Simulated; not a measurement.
# AlAsH4 (triplet): correlated methods under varied settings

Aim: run AlAsH4 (triplet) at one geometry under a spread of methods and options, and see what each costs and gives.

Program: an electronic-structure code, Gaussian basis. Level of theory: the settings change from run to run. These are calculated values, not measurements.

25 further runs of the same task are left out: 1 for a known fault of the program, 13 that didn't finish, 11 set aside as unsound or not needed.

## (1) The system

The geometry is a PBE0/def2-TZVP stationary point (not a proven minimum). No spin-orbit coupling is included. The filled d shell of As may be among the frozen orbitals whatever the setting's name suggests; the logs give the count.

6 atoms, charge 0, spin multiplicity 3.

Atoms are counted from 1 here; the program's logs count them from 0.

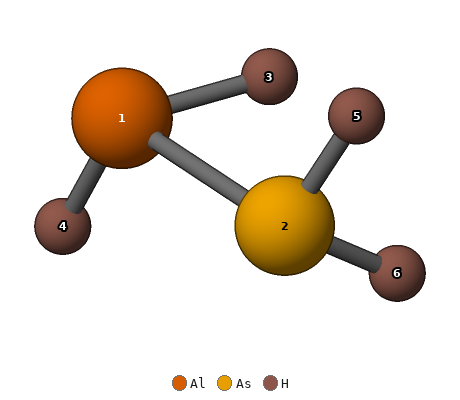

The geometry (aluminium orange, arsenic amber, hydrogen brown); atoms are numbered from 1 in the order of the file.

Geometry (Å):

```xyz
6

Al    0.05813    0.09223    1.88160
As    0.01606   -0.04751   -0.69562
H    -1.09164    1.08702    1.23006
H    -0.48634   -1.29754    2.44803
H     0.24880    1.37750   -1.15520
H    -1.42094   -0.10418   -1.18526
```

## (2) CCSD on UHF/cc-pVDZ

in.yaml

```yaml
crystal:
  periodic: [false, false, false]
  atoms:
    - {symbol: Al, position_ang: [0.058135, 0.092227, 1.881599]}
    - {symbol: As, position_ang: [0.016062, -0.047512, -0.695616]}
    - {symbol: H, position_ang: [-1.091638, 1.087023, 1.230058]}
    - {symbol: H, position_ang: [-0.486338, -1.297543, 2.448035]}
    - {symbol: H, position_ang: [0.248803, 1.377499, -1.155199]}
    - {symbol: H, position_ang: [-1.420944, -0.104175, -1.185263]}
basis:
  gaussian: {orbitals: cc-pVDZ}
magnetization: {spin_polarized: true, initial_magnetization: 2}
correlation: {method: ccsd, electrons: valence, diis_vectors: 2}
scf: {omitted_lower_state_checks: [cluster_reference]}
```

The run is started by

```sh
> dft run in.yaml --threads 1 --pin off --events-out ev --progress --plain --max-ram 2393MiB
```

The log of the run:

```text
Functional definition: HF
  name "HF"
  cite "Fock, Z. Phys. 61, 126 (1930) doi:10.1007/BF01340294"
  parent pbe
  exchange = exact_x
  correlation = 0
these checks for a lower state are left out or cut short: cluster_reference
681 factors; integrals over basis functions are off by at most 1.1e-3 eV
mean field evaluation 1: about -67437.6049 eV, gradient 8.7e0 eV
mean field evaluation 2: about -67437.6251 eV, gradient 8.7e0 eV
mean field evaluation 4: about -67438.8197 eV, gradient 1.0e0 eV
mean field evaluation 8: about -67438.8472 eV, gradient 4.4e-3 eV
mean field -67438.84719964 eV, -2478.3319228942 hartree, gradient 5.5e-6 eV, S^2 2.017771; 0 other end points of the search recorded, 0 dependent functions left out
14 core orbitals not correlated: weight in the atoms' cores, before any rotation towards them, 1.000 or more for the frozen orbitals, at most 0.000 for the correlated occupied ones
reference -67438.84719964 eV, -2478.3319228942 hartree; 12, 10 occupied and 39, 41 virtual orbitals, 681 factors
second order -5.02909576 eV of doubles, -0.00000000 eV of singles
cycle   1  -5.79706484 eV  change   -7.7e-1 eV  update   7.6e-2
cycle   2  -6.12580596 eV  change   -3.3e-1 eV  update   3.0e-2
cycle   3  -6.14796052 eV  change   -2.2e-2 eV  update   1.1e-2
cycle   4  -6.14845748 eV  change   -5.0e-4 eV  update   5.0e-3
cycle   5  -6.14778136 eV  change    6.8e-4 eV  update   2.5e-3
cycle   6  -6.14772730 eV  change    5.4e-5 eV  update   1.2e-3
cycle   7  -6.14672410 eV  change    1.0e-3 eV  update   6.8e-4
cycle   8  -6.14661330 eV  change    1.1e-4 eV  update   2.6e-4
cycle   9  -6.14648133 eV  change    1.3e-4 eV  update   1.5e-4
cycle  10  -6.14643746 eV  change    4.4e-5 eV  update   7.6e-5
cycle  11  -6.14643373 eV  change    3.7e-6 eV  update   3.8e-5
cycle  12  -6.14643049 eV  change    3.2e-6 eV  update   2.5e-5
Total energy: -67444.99363013 eV, -2478.5578000485 hartree
Checks for a lower state left out: cluster_reference
```

It took 3.5 s on 1 thread of Arm Neoverse V2, shared host.

From the report: ⟨S²⟩ of the determinant 2.018 (pure triplet: 2.00); correlation -6.1464 eV; T1 0.014; largest double amplitude 0.03.

## (3) BCCD on ROHF/cc-pVDZ

in.yaml, as its differences from that of step 2:

```diff
@@ -11,4 +11,4 @@
   gaussian: {orbitals: cc-pVDZ}
-magnetization: {spin_polarized: true, initial_magnetization: 2}
-correlation: {method: ccsd, electrons: valence, diis_vectors: 2}
-scf: {omitted_lower_state_checks: [cluster_reference]}
+magnetization: {spin_polarized: false, initial_magnetization: 2}
+correlation: {method: bccd, electrons: outside_noble_gas}
+output: {forces: true}
```

The command is unchanged.

The log of the run:

```text
Functional definition: HF
  name "HF"
  cite "Fock, Z. Phys. 61, 126 (1930) doi:10.1007/BF01340294"
  parent pbe
  exchange = exact_x
  correlation = 0
681 factors; integrals over basis functions are off by at most 1.1e-3 eV
mean field evaluation 1: about -67437.6038 eV, gradient 1.0e1 eV
mean field evaluation 2: about -67437.6238 eV, gradient 1.0e1 eV
mean field evaluation 4: about -67438.6908 eV, gradient 1.2e0 eV
mean field evaluation 8: about -67438.7110 eV, gradient 7.5e-2 eV
mean field evaluation 16: about -67438.6690 eV, gradient 1.2e0 eV
mean field -67438.71133100 eV, -2478.3269298139 hartree, gradient 2.1e-6 eV, S^2 2.000000; 0 other end points of the search recorded, 0 dependent functions left out
mean field evaluation 32: about -67438.6340 eV, gradient 3.1e0 eV
19 core orbitals not correlated: weight in the atoms' cores, before any rotation towards them, 1.000 or more for the frozen orbitals, at most 0.000 for the correlated occupied ones
reference -67438.71133100 eV, -2478.3269298139 hartree; 7, 5 occupied and 39, 41 virtual orbitals, 681 factors
second order -4.58677321 eV of doubles, -0.07759105 eV of singles
cycle   1  -5.49045772 eV  change   -8.2e-1 eV  update   7.5e-2
cycle   2  -5.78902003 eV  change   -3.0e-1 eV  update   3.1e-2
cycle   3  -5.80793316 eV  change   -1.9e-2 eV  update   1.3e-2
cycle   4  -5.80010582 eV  change    7.8e-3 eV  update   6.9e-3
cycle   5  -5.79793536 eV  change    2.2e-3 eV  update   3.4e-3
cycle   6  -5.79738653 eV  change    5.5e-4 eV  update   1.3e-3
cycle   7  -5.79786500 eV  change   -4.8e-4 eV  update   5.4e-4
cycle   8  -5.79801226 eV  change   -1.5e-4 eV  update   2.3e-4
cycle   9  -5.79790551 eV  change    1.1e-4 eV  update   9.1e-5
cycle  10  -5.79790459 eV  change    9.2e-7 eV  update   3.9e-5
cycle  11  -5.79790720 eV  change   -2.6e-6 eV  update   1.7e-5
cycle  12  -5.79790848 eV  change   -1.3e-6 eV  update   6.6e-6
cycle  13  -5.79790608 eV  change    2.4e-6 eV  update   3.0e-6
cycle  14  -5.79790348 eV  change    2.6e-6 eV  update   1.2e-6
the calculation of the forces begins
Total energy: -67444.50923448 eV, -2478.5399988370 hartree
Atom 0 at     0.058135     0.092227     1.881599 Å, force    -0.116629     0.104979     0.336873 eV/Å
Atom 1 at     0.016062    -0.047512    -0.695616 Å, force     0.068120    -0.134943    -0.463730 eV/Å
Atom 2 at    -1.091638     1.087023     1.230058 Å, force     0.042998     0.020702     0.147221 eV/Å
Atom 3 at    -0.486338    -1.297543     2.448035 Å, force     0.017644    -0.038001     0.006642 eV/Å
Atom 4 at     0.248803     1.377499    -1.155199 Å, force     0.033861     0.077036    -0.025105 eV/Å
Atom 5 at    -1.420944    -0.104175    -1.185263 Å, force    -0.045994    -0.029773    -0.001901 eV/Å
Dipole moment:     0.045477     0.067168    -0.396847 e Å
```

Wall time 7.5 s (1 thread of Arm Neoverse V2, shared host).

From the report: correlation -5.7979 eV; largest double amplitude 0.04.

## (4) BCCD on UHF/cc-pVDZ

in.yaml, as its differences from that of step 3:

```diff
@@ -10,5 +10,7 @@
 basis:
-  gaussian: {orbitals: cc-pVDZ}
-magnetization: {spin_polarized: false, initial_magnetization: 2}
+  gaussian: {orbitals: cc-pVDZ, point_charges: [{charge: -1.00, position_ang: [4.840, -0.473, 0.295]}]}
+magnetization: {spin_polarized: true, initial_magnetization: 2}
 correlation: {method: bccd, electrons: outside_noble_gas}
+accuracy: high
+scf: {lower_state_search: off}
 output: {forces: true}
```

Launched as before.

The log of the run:

```text
Functional definition: HF
  name "HF"
  cite "Fock, Z. Phys. 61, 126 (1930) doi:10.1007/BF01340294"
  parent pbe
  exchange = exact_x
  correlation = 0
these checks for a lower state are left out or cut short: starts, cluster_reference, orbital_swaps, neighbouring_geometries, increment
1457 factors; integrals over basis functions are off by at most 4.5e-9 eV
mean field evaluation 1: about -67437.7191 eV, gradient 8.9e0 eV
mean field evaluation 2: about -67437.7279 eV, gradient 8.9e0 eV
mean field evaluation 4: about -67438.9569 eV, gradient 1.1e0 eV
mean field evaluation 8: about -67438.9871 eV, gradient 4.1e-3 eV
mean field -67438.98714568 eV, -2478.3370658164 hartree, gradient 2.4e-8 eV, S^2 2.017186; 0 other end points of the search recorded, 0 dependent functions left out
19 core orbitals not correlated: weight in the atoms' cores, before any rotation towards them, 1.000 or more for the frozen orbitals, at most 0.000 for the correlated occupied ones
reference -67438.98714568 eV, -2478.3370658164 hartree; 7, 5 occupied and 39, 41 virtual orbitals, 1457 factors
second order -4.50605318 eV of doubles, -0.00000000 eV of singles
cycle   1  -5.33263727 eV  change   -8.3e-1 eV  update   7.5e-2
cycle   2  -5.63941011 eV  change   -3.1e-1 eV  update   3.0e-2
cycle   3  -5.65316572 eV  change   -1.4e-2 eV  update   1.1e-2
cycle   4  -5.64672705 eV  change    6.4e-3 eV  update   5.1e-3
cycle   5  -5.64570674 eV  change    1.0e-3 eV  update   2.6e-3
cycle   6  -5.64530610 eV  change    4.0e-4 eV  update   1.1e-3
cycle   7  -5.64568465 eV  change   -3.8e-4 eV  update   4.4e-4
cycle   8  -5.64580573 eV  change   -1.2e-4 eV  update   2.0e-4
cycle   9  -5.64570476 eV  change    1.0e-4 eV  update   8.6e-5
cycle  10  -5.64570744 eV  change   -2.7e-6 eV  update   3.9e-5
cycle  11  -5.64570973 eV  change   -2.3e-6 eV  update   1.7e-5
cycle  12  -5.64571297 eV  change   -3.2e-6 eV  update   6.8e-6
cycle  13  -5.64570987 eV  change    3.1e-6 eV  update   3.1e-6
cycle  14  -5.64570741 eV  change    2.5e-6 eV  update   1.3e-6
cycle  15  -5.64570756 eV  change   -1.5e-7 eV  update   5.2e-7
cycle  16  -5.64570792 eV  change   -3.6e-7 eV  update   2.6e-7
cycle  17  -5.64570807 eV  change   -1.5e-7 eV  update   1.4e-7
cycle  18  -5.64570808 eV  change   -1.2e-8 eV  update   7.9e-8
cycle  19  -5.64570807 eV  change    1.4e-8 eV  update   4.3e-8
cycle  20  -5.64570807 eV  change    3.2e-9 eV  update   3.1e-8
cycle  21  -5.64570808 eV  change   -1.7e-8 eV  update   2.1e-8
cycle  22  -5.64570810 eV  change   -2.0e-8 eV  update   7.7e-8
cycle  23  -5.64570811 eV  change   -2.6e-9 eV  update   2.5e-8
cycle  24  -5.64570810 eV  change    1.4e-9 eV  update   1.0e-8
cycle  25  -5.64570810 eV  change  -2.5e-10 eV  update   5.2e-9
cycle  26  -5.64570810 eV  change   4.0e-10 eV  update   2.5e-9
cycle  27  -5.64570810 eV  change  -1.3e-10 eV  update   1.0e-9
the calculation of the forces begins
Total energy: -67444.63285378 eV, -2478.5445417624 hartree
Atom 0 at     0.058135     0.092227     1.881599 Å, force     0.117026     0.173356     0.351282 eV/Å
Atom 1 at     0.016062    -0.047512    -0.695616 Å, force     0.339205    -0.187997    -0.365602 eV/Å
Atom 2 at    -1.091638     1.087023     1.230058 Å, force    -0.133346     0.020225     0.137347 eV/Å
Atom 3 at    -0.486338    -1.297543     2.448035 Å, force    -0.097504    -0.091918    -0.005188 eV/Å
Atom 4 at     0.248803     1.377499    -1.155199 Å, force     0.026199     0.059712    -0.041245 eV/Å
Atom 5 at    -1.420944    -0.104175    -1.185263 Å, force    -0.164113     0.016386    -0.037343 eV/Å
Dipole moment:     0.315622     0.023328    -0.450908 e Å
Checks for a lower state left out: starts, cluster_reference, orbital_swaps, neighbouring_geometries, increment
```

Run time: 23 s. Hardware: 1 thread of Arm Neoverse V2, shared host; peak memory 0.52 GiB.

From the report: ⟨S²⟩ of the determinant 2.017 (pure triplet: 2.00); correlation -5.6457 eV; largest double amplitude 0.03.

## (5) CISD/cc-pVDZ

in.yaml

```yaml
crystal:
  periodic: [false, false, false]
  atoms:
    - {symbol: Al, position_ang: [0.058135, 0.092227, 1.881599]}
    - {symbol: As, position_ang: [0.016062, -0.047512, -0.695616]}
    - {symbol: H, position_ang: [-1.091638, 1.087023, 1.230058]}
    - {symbol: H, position_ang: [-0.486338, -1.297543, 2.448035]}
    - {symbol: H, position_ang: [0.248803, 1.377499, -1.155199]}
    - {symbol: H, position_ang: [-1.420944, -0.104175, -1.185263]}
basis:
  gaussian: {orbitals: cc-pVDZ, point_charges: [{charge: -0.50, position_ang: [4.730, 0.534, 0.310]}]}
magnetization: {spin_polarized: false, initial_magnetization: 2}
correlation: {active_space: {ras: {orbitals: [10, 2, 39], electrons: 22, max_holes: 2, max_particles: 2}, fixed_orbitals: true}}
output: {forces: true}
```

Same command.

The log of the run:

```text
Functional definition: HF
  name "HF"
  cite "Fock, Z. Phys. 61, 126 (1930) doi:10.1007/BF01340294"
  parent pbe
  exchange = exact_x
  correlation = 0
681 factors; integrals over basis functions are off by at most 1.1e-3 eV
mean field evaluation 1: about -67437.6348 eV, gradient 1.0e1 eV
mean field evaluation 2: about -67437.6552 eV, gradient 1.0e1 eV
mean field evaluation 4: about -67438.7410 eV, gradient 1.3e0 eV
mean field evaluation 8: about -67438.7632 eV, gradient 7.6e-2 eV
mean field -67438.76353846 eV, -2478.3288484026 hartree, gradient 1.9e-6 eV, S^2 2.000000; 0 other end points of the search recorded, 0 dependent functions left out
reference -67438.76353846 eV, -2478.3288484026 hartree; 26, 24 occupied and 39, 41 virtual orbitals, 681 factors
state -67444.48483095 eV, -2478.5391020238 hartree
the calculation of the forces begins
Total energy: -67444.48483095 eV, -2478.5391020238 hartree
Atom 0 at     0.058135     0.092227     1.881599 Å, force    -0.076029     0.158707     0.330894 eV/Å
Atom 1 at     0.016062    -0.047512    -0.695616 Å, force     0.035234     0.046621    -0.505664 eV/Å
Atom 2 at    -1.091638     1.087023     1.230058 Å, force     0.013496    -0.030715     0.175699 eV/Å
Atom 3 at    -0.486338    -1.297543     2.448035 Å, force    -0.029211    -0.035688    -0.029573 eV/Å
Atom 4 at     0.248803     1.377499    -1.155199 Å, force     0.022897    -0.111165     0.022740 eV/Å
Atom 5 at    -1.420944    -0.104175    -1.185263 Å, force     0.063257    -0.024567     0.032577 eV/Å
Dipole moment:     0.196115     0.074970    -0.435316 e Å
```

Run time: 70 s. Hardware: 1 thread of Arm Neoverse V2, shared host; peak memory 0.48 GiB.

From the report: 1,279,071 determinants.

## (6) All runs side by side

Where basis and cores are those of an earlier UCCSDT(Q)/cc-pVDZ run (-67444.7052 eV), and the state is the same kind, the miss against it is given.

| level | correlated | functions | energy (eV) | from UCCSDT(Q) (meV) | time |
| --- | --- | --- | --- | --- | --- |
| CCSD on UHF/cc-pVDZ | valence | 65 | -67444.9936 |  | 3.5 s |
| BCCD on ROHF/cc-pVDZ | outside noble gas | 65 | -67444.5092 | 196.0 | 7.5 s |
| BCCD on UHF/cc-pVDZ (beside a point charge) | outside noble gas | 65 | -67444.6329 |  | 23 s |
| CISD/cc-pVDZ (beside a point charge) | valence | 65 | -67444.4848 |  | 70 s |

## (7) Summary of results

| quantity | value |
| --- | --- |
| runs | 4 |
| quickest | CCSD on UHF/cc-pVDZ, 3.5 s |
| slowest | CISD/cc-pVDZ (beside a point charge), 70 s |

What this shows: Total energies in different bases, with other cores or another treatment of relativity can't be set against each other. CISD/cc-pVDZ (beside a point charge) took 20 times as long as CCSD on UHF/cc-pVDZ; the jobs differ in more than the method.
